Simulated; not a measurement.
**CrAgP2Se6: densities and their changes**

Space group C2; not relaxed (largest force 0.3 eV/Å); the calculation finds a residual pressure of about −3 GPa at this fixed cell; spin-polarised. Net moment 3.0 μB in the 10-atom cell of the calculation; other magnetic orders weren't tried. The cell comes from a database of computed structures, not from a measurement.

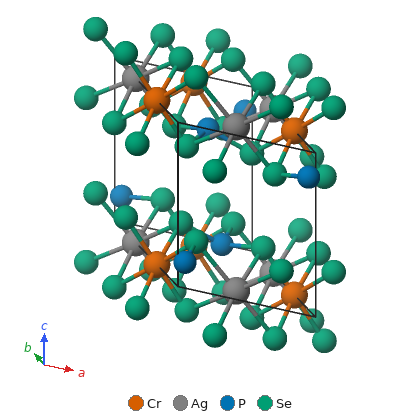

The conventional cell.

Input

```
crystal:
  lattice:
    - [3.190627, -5.526118, 0.0]
    - [3.190627, 5.526118, 0.0]
    - [-2.054924, 0.0, 7.057522]
  atoms:
    - { symbol: Cr, position: [0.666343, 0.333657, 0.0], spin: 3.0 }
    - { symbol: Ag, position: [0.333143, 0.666857, 0.0] }
    - { symbol: P, position: [0.051059, 0.050499, 0.157283] }
    - { symbol: P, position: [0.949501, 0.948941, 0.842717] }
    - { symbol: Se, position: [0.434788, 0.120616, 0.241555] }
    - { symbol: Se, position: [0.035043, 0.391967, 0.241772] }
    - { symbol: Se, position: [0.608033, 0.964957, 0.758228] }
    - { symbol: Se, position: [0.879384, 0.565212, 0.758445] }
    - { symbol: Se, position: [0.763304, 0.720597, 0.240896] }
    - { symbol: Se, position: [0.279403, 0.236696, 0.759104] }
magnetization:
  spin_polarized: true
basis:
  ecutwfc: 420
  fft_grid_basis: typed
kpoints:
  mp_grid: { grid: [6, 6, 4] }
hamiltonian:
  xc: pbesol
  pseudopotentials: { kind: paw }
scf:
  occupations: { method: gaussian, width: 0.05 }
output:
  forces: true
  stress: true
  eigenvalues: true
  bader: true
  write_density: true
  volumetric_format: npy
  populations: true
  elf: true
```

Launched as:

```sh
dft run input.yaml --threads 2 --pin off --max-ram 4096MiB --backend cpu --events-out ev --progress --plain --runs-dir out
```

The picture shows the conventional cell (a = 6.38 Å, b = 11.05 Å, c = 7.35 Å, α = 90.00°, β = 106.23°, γ = 90.00°).

These are results of DFT PBEsol, scalar-relativistic, plane waves, PAW, not measurements.

Core electrons are frozen (PAW), so the maps are meaningful between the atoms, not at the nuclei.

## 1. Bonding charge

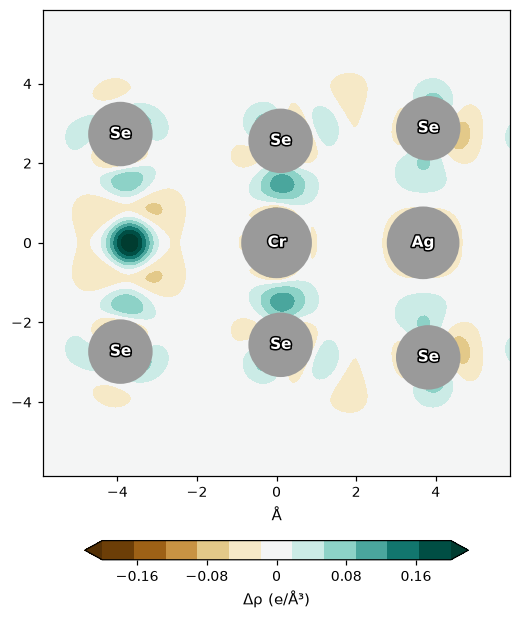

Density of the crystal less the sum of free-atom densities: a map on the (101) plane of the conventional cell, with grey discs over the atomic cores. Cores are masked to 0.9 Å (Cr), 0.9 Å (Ag), 0.8 Å (P) and 0.8 Å (Se).

Where does charge go when the atoms form this crystal?

Answer. P–P (2.22 Å): Δρ is +0.24 e/Å³ at the midpoint, where it peaks: covalent bond charge (this contact isn't in the plane drawn).
- P–Se (2.23 Å): Δρ is +0.16 e/Å³ at the midpoint, with a peak of 0.18 e/Å³ 1.0 Å from P: covalent bond charge (this contact isn't in the plane drawn).
- Cr–Se (2.56 Å): Δρ is +0.09 e/Å³ at the midpoint, with a peak of 0.11 e/Å³ 1.1 Å from Se: bond charge of a polar bond.
- Ag–Se (2.88 Å): Δρ is +0.03 e/Å³ at the midpoint.
- Over the whole cell, outside the masked cores, the largest gain, 0.24 e/Å³, lies 1.1 Å from a phosphorus nucleus, and the largest loss lies at the edge of the masked core of P.
- The rearranged charge, half the integral of |Δρ|, is about 0.20 e an atom.
- Bader charges: Cr +1.08, Ag +0.30, P +0.33 and Se −0.34 e.

## 2. Taking out a sublattice

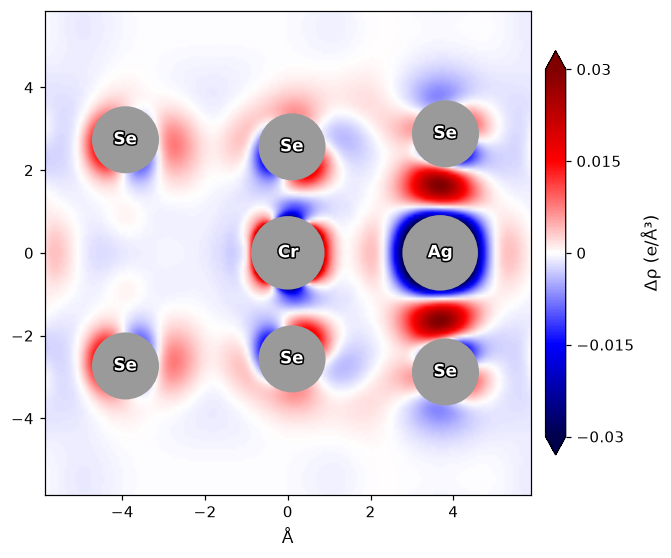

Density of the crystal less the densities of its Ag sublattice and of the rest (Cr, P and Se), each computed alone with the atoms in place (the rest with spin, the Ag sublattice without): a map on the (101) plane of the conventional cell, with grey discs over the atomic cores. Cores are masked to 0.9 Å (Cr), 0.9 Å (Ag), 0.8 Å (P) and 0.8 Å (Se).

How does charge move when the Ag sublattice is put in?

Answer. Over the whole cell, outside the masked cores, the largest gain, 0.03 e/Å³, lies 1.3 Å from a selenium nucleus and 1.6 Å from a silver one, and the largest loss lies at the edge of the masked core of Ag.
- About 0.4 e is rearranged for each Ag atom.
- By Bader's partition Ag carries +0.30 e, so it gives electrons to the rest.

What is E(crystal) − E(Ag sublattice) − E(rest) for each Ag atom?

Answer. E(crystal) − E(Ag sublattice) − E(rest) is −4.1 eV for each Ag atom (negative: bound). The references are the frozen sublattices, not the elements, so this isn't a formation energy. A moment in a sublattice run without spin would make it less negative.

## 3. Change of volume

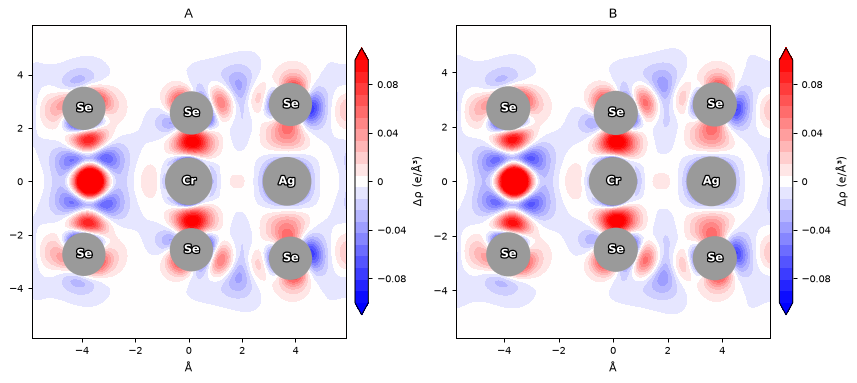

CrAgP2Se6: deformation density on the (101) plane of the conventional cell at two volumes, with the same fractional coordinates and one colour scale. Grey discs cover the cores. Panel B has 94 % of the volume of panel A.

How do bonds, bonding charge and pressure respond to this change of volume?

Answer. From A to B, Cr–Se goes from 2.56 to 2.51 Å, and Δρ at its midpoint from +0.09 to +0.1 e/Å³. The pressure is −2.7 GPa in A and 1.4 GPa in B. Bader charges in A: Cr +1.08, Ag +0.30, P +0.33 and Se −0.34 e; in B: Cr +1.06, Ag +0.29, P +0.36 and Se −0.35 e. The rearranged charge is 0.20 e an atom in A and 0.20 e in B. The net moment is 3.00 μB a cell in A and 3.00 μB in B. The scaled cell isn't relaxed: forces reach 0.4 eV/Å.

## 4. Putting it together

Charge passes from Cr (Pauling electronegativity 1.66, the largest loss an atom) to Se (2.55, the largest gain), the direction that the scale predicts; the Bader charges fall short of whole formal charges, as they usually do. The two pressures give a mean stiffness −ΔP/Δln V of about 65 GPa over this range, with the atoms held at their fractional positions.

Run times: 7.4 min (base cell), 6.8 min (the rest), 8.9 s (sublattice Ag) and 7.2 min (scaled cell), on 2 threads of Arm Neoverse N1 (shared host).
